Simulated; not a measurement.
# Heat capacity of MgO from its phonons

MgO, hexagonal, space group P6₃mc (No. 186), a = 3.275 Å and c = 4.902 Å. The phonons behind the curve were computed with LDA from force constants that density-functional perturbation theory gave on 3 × 3 × 2 wavevectors (a plane-wave cutoff of 420 eV and 9 × 9 × 4 k-points), at the computed lattice constants.

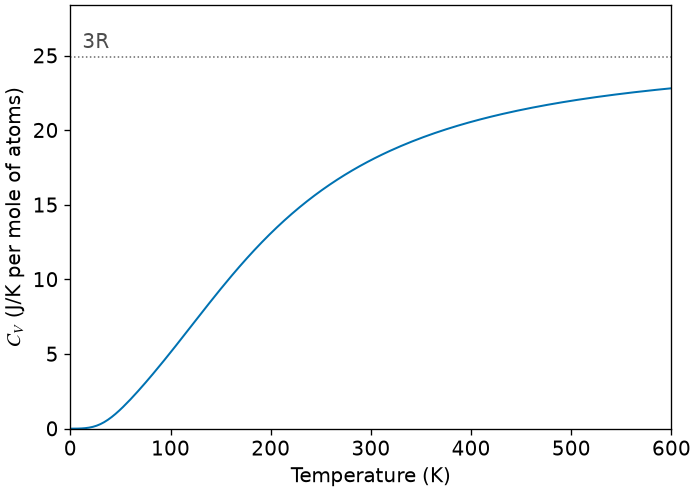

At 300 K the heat capacity is 18.0 J/K per mole of atoms, 72 % of the classical 3R = 24.9. It passes half of the classical value at 191 K. The highest phonon frequency is 733 cm⁻¹, which corresponds to 1055 K: far below that temperature the stiffest modes are hardly excited. All of this is harmonic, at constant volume.

MgO normally takes another structure (Fm3̄m).

The run (DFPT phonons, LDA, MgO, 4 atoms, k-mesh 9×9×4, cutoff 420 eV, q-mesh 3×3×2) took 4.3 min on 2 threads of Intel Xeon Platinum 8259CL at 2.50GHz (Skylake/Cascade Lake), shared host.
